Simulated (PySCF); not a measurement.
**KN (triplet): the SCF solver's settings**

Do solver options change the result for KN (triplet), or only the number of cycles?

The runs use PySCF 2.14.0; each script names its method and basis.

5 further runs of the same task are left out: 5 that didn't finish.

## (1) The system as given

KN (triplet): 2 atoms, charge 0, spin multiplicity 3.

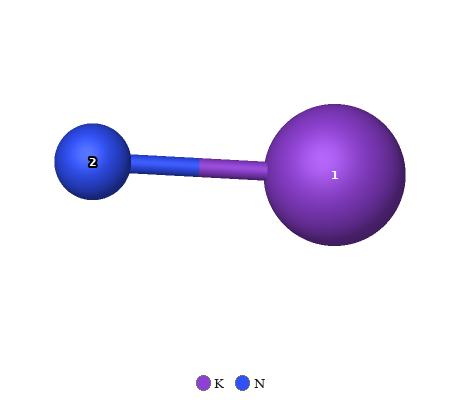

The starting geometry (potassium purple, nitrogen blue); atoms are numbered from 1 in the order of the file.

## (2) Base script

input.py reads:

```python
from pyscf import gto, scf

mol = gto.M(
    atom='K 0 0 0; N 0 0 2.6',
    basis='sbkjc',
    ecp={'K': 'sbkjc', 'N': 'sbkjc'},
    charge=0,
    spin=2,
    symmetry=True,
    verbose=4,
)
mf = scf.ROHF(mol)
mf = mf.density_fit(auxbasis='def2-universal-jkfit')
mf = mf.newton()
mf.kernel()
mf.dip_moment()
print('orbital energies (hartree):', mf.mo_energy[..., max(0, mol.nelec[1]-3):mol.nelec[0]+3].round(4))
```

On the command line:

```sh
> python input.py
```

Its log is not repeated here.

In short: E(SCF) = -9.717196 Eh, 6 macro-iterations, μ = 11.11 D.

The bond length is a typed value, not an optimised one. The triplet is typed in the script; nothing here shows that it is the ground state.

## (3) DIIS space 4

Edit 1 changes DIIS space: default → 4.

Edit input.py of step 2 so:

```diff
@@ -13,2 +13,3 @@
 mf = mf.density_fit(auxbasis='def2-universal-jkfit')
+mf.diis_space = 4
 mf = mf.newton()
```

On the command line:

```sh
> python input.py
```

The log of the run:

```text
PySCF version 2.14.0

[INPUT] verbose = 4
[INPUT] num. atoms = 2
[INPUT] num. electrons = 6
[INPUT] charge = 0
[INPUT] spin (= nelec alpha-beta = 2S) = 2
[INPUT] symmetry True subgroup None
[INPUT] Mole.unit = angstrom
[INPUT] Symbol           X                Y                Z      unit          X                Y                Z       unit  Magmom
[INPUT]  1 K      0.000000000000   0.000000000000   0.000000000000 AA    0.000000000000   0.000000000000   0.000000000000 Bohr   0.0
[INPUT]  2 N      0.000000000000   0.000000000000   2.600000000000 AA    0.000000000000   0.000000000000   4.913287923869 Bohr   0.0

nuclear repulsion = 1.01764848253846
point group symmetry = Coov
symmetry origin: [0.         0.         1.32280829]
symmetry axis x: [1. 0. 0.]
symmetry axis y: [0. 1. 0.]
symmetry axis z: [0. 0. 1.]
num. orbitals of irrep A1 = 8
num. orbitals of irrep E1x = 4
num. orbitals of irrep E1y = 4
number of shells = 8
number of NR pGTOs = 32
number of NR cGTOs = 16
basis = sbkjc
ecp = {'K': 'sbkjc', 'N': 'sbkjc'}
Freeze 0 electrons in irreps []
    6 free electrons in irreps A1 E1x E1y

******** <class 'pyscf.soscf.newton_ah.SecondOrderDFSymAdaptedROHF'> ********
method = SecondOrderDFSymAdaptedROHF
initial guess = minao
damping factor = 0
level_shift factor = 0
DIIS = <class 'pyscf.scf.diis.CDIIS'>
diis_start_cycle = 1
diis_space = 4
diis_damp = 0
SCF conv_tol = 1e-09
SCF conv_tol_grad = None
SCF max_cycles = 50
direct_scf = False
num. doubly occ = 2  num. singly occ = 2
******** <class 'pyscf.df.df_jk.DFSymAdaptedROHF'> Newton solver flags ********
SCF tol = 1e-09
conv_tol_grad = None
max. SCF cycles = 50
direct_scf = False
max_cycle_inner = 12
max_stepsize = 0.05
ah_start_tol = 1e+09
ah_level_shift = 0
ah_conv_tol = 1e-12
ah_lindep = 1e-14
ah_start_cycle = 1
ah_max_cycle = 40
ah_grad_trust_region = 2.5
kf_interval = 4
kf_trust_region = 5
canonicalization = True
Set conv_tol_grad to 3.16228e-05
******** <class 'pyscf.df.df.DF'> ********
auxbasis = def2-universal-jkfit
Initial guess E= -8.44298117629531  |g|= 1.06521
macro= 0  E= -9.38288976247403  delta_E= -0.939909  |g|= 0.848985  2 KF 14 JK
macro= 1  E= -9.67300137149459  delta_E= -0.290112  |g|= 0.183756  3 KF 18 JK
macro= 2  E= -9.715815086914  delta_E= -0.0428137  |g|= 0.046297  3 KF 10 JK
macro= 3  E= -9.71719494588628  delta_E= -0.00137986  |g|= 0.00482485  2 KF 8 JK
macro= 4  E= -9.71719626706851  delta_E= -1.32118e-06  |g|= 0.000141044  2 KF 7 JK
macro= 5  E= -9.71719626706851  delta_E= -1.77636e-15  |g|= 2.47319e-06  1 KF 2 JK
Canonicalize SCF orbitals
macro X = 6  E=-9.71719626706851  |g|= 2.47319e-06  total 14 KF 66 JK

converged SCF energy = -9.71719626706851
Dipole moment(X, Y, Z, Debye):  0.00000,  0.00000, -11.11070
orbital energies (hartree): [-0.7638 -0.2157  0.001   0.001  -0.0095  0.0187  0.0187]
```

Run time: 0.6 s. Hardware: 1 thread, shared host.

Outcome: E(SCF) = -9.717196 Eh (no change), 6 macro-iterations, μ = 11.11 D.

## (4) Initial guess hcore

Edit 2 changes initial guess: minao → hcore.

Edit input.py of step 2 so:

```diff
@@ -13,2 +13,3 @@
 mf = mf.density_fit(auxbasis='def2-universal-jkfit')
+mf.init_guess = 'hcore'
 mf = mf.newton()
```

On the command line:

```sh
> python input.py
```

The log of the run, shortened:

```text
[... 32 set-up lines left out, the same as in an earlier log ...]
initial guess = hcore
[... 4 set-up lines left out, the same as in an earlier log ...]
diis_space = 8
[... 24 set-up lines left out, the same as in an earlier log ...]
Initial guess from hcore.
[... 2 set-up lines left out, the same as in an earlier log ...]
Initial guess E= -6.34313449220716  |g|= 1.20802
macro= 0  E= -6.97833735468176  delta_E= -0.635203  |g|= 0.641516  3 KF 15 JK
macro= 1  E= -7.3440582467371  delta_E= -0.365721  |g|= 0.29972  3 KF 17 JK
macro= 2  E= -7.43368776569224  delta_E= -0.0896295  |g|= 0.120281  3 KF 13 JK
macro= 3  E= -7.44173894198072  delta_E= -0.00805118  |g|= 0.0150209  2 KF 10 JK
macro= 4  E= -7.44204618929117  delta_E= -0.000307247  |g|= 3.11421e-05  4 KF 17 JK
macro= 5  E= -7.44204618934239  delta_E= -5.1223e-11  |g|= 5.6906e-06  1 KF 2 JK
Canonicalize SCF orbitals
macro X = 6  E=-7.44204618934239  |g|= 5.6906e-06  total 17 KF 81 JK

converged SCF energy = -7.44204618934239
Dipole moment(X, Y, Z, Debye):  0.00000,  0.00000,  6.75498
orbital energies (hartree): [-1.899  -0.1953 -0.052  -0.052  -0.916  -0.9066 -0.9066]
```

Wall time 0.62 s (1 thread, shared host).

This run: E(SCF) = -7.442046 Eh (+61.9100 eV from the base), 6 macro-iterations, μ = 6.75 D (reversed against the base).

## (5) Point-group symmetry off

Edit 3 changes point-group symmetry: on → off.

Edit input.py of step 2 so:

```diff
@@ -8,3 +8,2 @@
     spin=2,
-    symmetry=True,
     verbose=4,
```

On the command line:

```sh
> python input.py
```

The log of the run, shortened:

```text
[... 7 set-up lines left out, the same as in an earlier log ...]
[INPUT] symmetry False subgroup None
[... 12 set-up lines left out, the same as in an earlier log ...]
******** <class 'pyscf.soscf.newton_ah.SecondOrderDFROHF'> ********
method = SecondOrderDFROHF
[... 12 set-up lines left out, the same as in an earlier log ...]
******** <class 'pyscf.df.df_jk.DFROHF'> Newton solver flags ********
[... 19 set-up lines left out, the same as in an earlier log ...]
Initial guess E= -8.44298117629541  |g|= 1.06521
macro= 0  E= -9.38288976247407  delta_E= -0.939909  |g|= 0.848985  2 KF 14 JK
macro= 1  E= -9.68493080020111  delta_E= -0.302041  |g|= 0.268955  3 KF 17 JK
macro= 2  E= -9.71205462543577  delta_E= -0.0271238  |g|= 0.113555  2 KF 7 JK
macro= 3  E= -9.71700012717506  delta_E= -0.0049455  |g|= 0.0401527  2 KF 5 JK
macro= 4  E= -9.71719625440461  delta_E= -0.000196127  |g|= 0.00149872  2 KF 8 JK
macro= 5  E= -9.71719626705182  delta_E= -1.26472e-08  |g|= 1.35696e-05  2 KF 6 JK
macro= 6  E= -9.71719626705182  delta_E= 0  |g|= 3.95683e-06  1 KF 2 JK
Canonicalize SCF orbitals
macro X = 7  E=-9.71719626705182  |g|= 3.95683e-06  total 15 KF 67 JK

converged SCF energy = -9.71719626705182
Dipole moment(X, Y, Z, Debye): -0.00000,  0.00000, -11.11069
orbital energies (hartree): [-0.7638 -0.2157  0.001   0.001  -0.0095  0.0187  0.0187]
```

It took 0.58 s on 1 thread, shared host.

Outcome: E(SCF) = -9.717196 Eh (no change), 7 macro-iterations, μ = 11.11 D.

## (6) Convergence threshold 1e-05 hartree

Edit 4 changes convergence threshold: default → 1e-05 hartree.

Edit input.py of step 2 so:

```diff
@@ -13,2 +13,3 @@
 mf = mf.density_fit(auxbasis='def2-universal-jkfit')
+mf.conv_tol = 1e-05
 mf = mf.newton()
```

On the command line:

```sh
> python input.py
```

The log of the run:

```text
[... 39 set-up lines left out, the same as in an earlier log ...]
SCF conv_tol = 1e-05
[... 5 set-up lines left out, the same as in an earlier log ...]
SCF tol = 1e-05
[... 15 set-up lines left out, the same as in an earlier log ...]
Set conv_tol_grad to 0.00316228
[... 4 set-up lines left out, the same as in an earlier log ...]
macro= 0  E= -9.38288976247403  delta_E= -0.939909  |g|= 0.848985  2 KF 14 JK
macro= 1  E= -9.67300137149459  delta_E= -0.290112  |g|= 0.183756  3 KF 18 JK
macro= 2  E= -9.71581508768793  delta_E= -0.0428137  |g|= 0.046297  2 KF 8 JK
macro= 3  E= -9.7171781369259  delta_E= -0.00136305  |g|= 0.0246082  1 KF 4 JK
macro= 4  E= -9.71719606140438  delta_E= -1.79245e-05  |g|= 0.00314118  1 KF 4 JK
macro= 5  E= -9.71719606196285  delta_E= -5.58471e-10  |g|= 0.000345892  1 KF 2 JK
Canonicalize SCF orbitals
macro X = 6  E=-9.71719606196285  |g|= 0.000345892  total 11 KF 57 JK

WARN: HOMO 0.0008130295188023708 > LUMO -0.009498780445824345 was found in the canonicalized orbitals.

converged SCF energy = -9.71719606196285
Dipole moment(X, Y, Z, Debye):  0.00000,  0.00000, -11.10427
orbital energies (hartree): [-0.7639 -0.2158  0.0008  0.0008 -0.0095  0.0187  0.0187]
```

Run time: 0.61 s. Hardware: 1 thread, shared host.

Result: E(SCF) = -9.717196 Eh (no change), 6 macro-iterations, μ = 11.10 D.

## (7) Initial guess huckel

Edit 5 changes initial guess: minao → huckel.

Edit input.py of step 2 so:

```diff
@@ -13,2 +13,3 @@
 mf = mf.density_fit(auxbasis='def2-universal-jkfit')
+mf.init_guess = 'huckel'
 mf = mf.newton()
```

On the command line:

```sh
> python input.py
```

The log of the run:

```text
[... 32 set-up lines left out, the same as in an earlier log ...]
initial guess = huckel
[... 29 set-up lines left out, the same as in an earlier log ...]
Initial guess from on-the-fly Huckel, doi:10.1021/acs.jctc.8b01089.
Initial guess from on-the-fly Huckel, doi:10.1021/acs.jctc.8b01089.
Spherically averaged atomic HF for {'N', 'K'}
[... 1 set-up line left out, the same as in an earlier log ...]
******** 1 electron system ********
Atomic HF for atom  K  converged. SCF energy = -0.147491279002421
[... 1 set-up line left out, the same as in an earlier log ...]
******** <class 'pyscf.scf.atom_hf.AtomSphAverageRHF'> ********
method = AtomSphAverageRHF
[... 10 set-up lines left out, the same as in an earlier log ...]
direct_scf = True
direct_scf_tol = 1e-13
atom = N
Set gradient conv threshold to 3.16228e-05
Initial guess from minao.
init E= -8.48442672094922
cycle= 1 E= -8.99377257131158  delta_E= -0.509  |g|=    0  |ddm|= 1.93
cycle= 2 E= -9.05693980378452  delta_E= -0.0632  |g|=    0  |ddm|= 0.568
cycle= 3 E= -9.06644983797089  delta_E= -0.00951  |g|=    0  |ddm|= 0.156
cycle= 4 E= -9.0664822972903  delta_E= -3.25e-05  |g|=    0  |ddm|= 0.0127
cycle= 5 E= -9.06648232688402  delta_E= -2.96e-08  |g|=    0  |ddm|= 0.00021
cycle= 6 E= -9.06648232967478  delta_E= -2.79e-09  |g|=    0  |ddm|= 4.62e-05
cycle= 7 E= -9.0664823304746  delta_E= -8e-10  |g|=    0  |ddm|= 2.03e-05
Extra cycle  E= -9.06648233122092  delta_E= -7.46e-10  |g|=    0  |ddm|= 6.71e-05
Atomic HF for atom  N  converged. SCF energy = -9.06648233122092

[... the frontier-level lines of each cycle are left out ...]

******** <class 'pyscf.df.df.DF'> ********
auxbasis = def2-universal-jkfit
Initial guess E= -9.55733901704547  |g|= 0.306353
macro= 0  E= -9.70985085320201  delta_E= -0.152512  |g|= 0.111796  3 KF 13 JK
macro= 1  E= -9.71718359947997  delta_E= -0.00733275  |g|= 0.00870325  3 KF 9 JK
macro= 2  E= -9.71719626704297  delta_E= -1.26676e-05  |g|= 6.78432e-05  2 KF 7 JK
macro= 3  E= -9.71719626704324  delta_E= -2.75335e-13  |g|= 5.8791e-06  1 KF 2 JK
Canonicalize SCF orbitals
macro X = 4  E=-9.71719626704324  |g|= 5.8791e-06  total 10 KF 36 JK

converged SCF energy = -9.71719626704324
Dipole moment(X, Y, Z, Debye):  0.00000,  0.00000, -11.11072
orbital energies (hartree): [-0.7638 -0.2157  0.001   0.001  -0.0095  0.0187  0.0187]
```

It took 0.63 s on 1 thread, shared host.

Result: E(SCF) = -9.717196 Eh (no change), 4 macro-iterations, μ = 11.11 D.

## (8) Comparison

| run | E(SCF) (hartree) | from base (eV) | cycles | SCF dipole (D) |
| --- | --- | --- | --- | --- |
| base | -9.717196 | 0 | 6 macro | 11.11 |
| DIIS space 4 | -9.717196 | 0.0000 | 6 macro | 11.11 |
| initial guess hcore | -7.442046 | +61.9100 | 6 macro | 6.75 |
| point-group symmetry off | -9.717196 | 0.0000 | 7 macro | 11.11 |
| convergence threshold 1e-05 hartree | -9.717196 | 0.0000 | 6 macro | 11.10 |
| initial guess huckel | -9.717196 | 0.0000 | 4 macro | 11.11 |

Wall time on 1 thread, shared host, start-up included: base 0.54 s; DIIS space 4 0.6 s; initial guess hcore 0.62 s; point-group symmetry off 0.58 s; convergence threshold 1e-05 hartree 0.61 s; initial guess huckel 0.63 s.

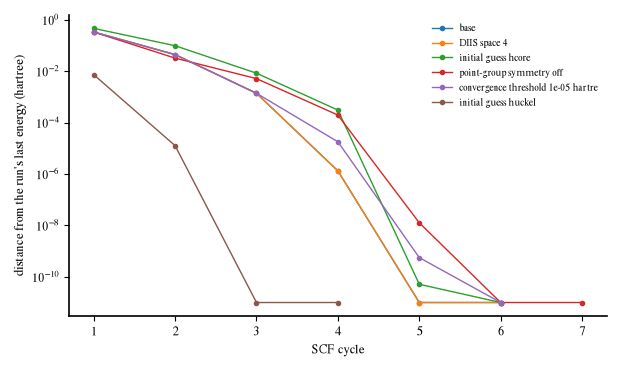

Convergence of the SCF energy, run by run.

With DIIS space 4 or point-group symmetry off or convergence threshold 1e-05 hartree or initial guess huckel the SCF ends at the base energy. With initial guess hcore the SCF ends in another solution, 61.91 eV higher: the path to self-consistency decides the state here. The cycles with DIIS space 4 repeat those of the base digit for digit, so the setting never acted.
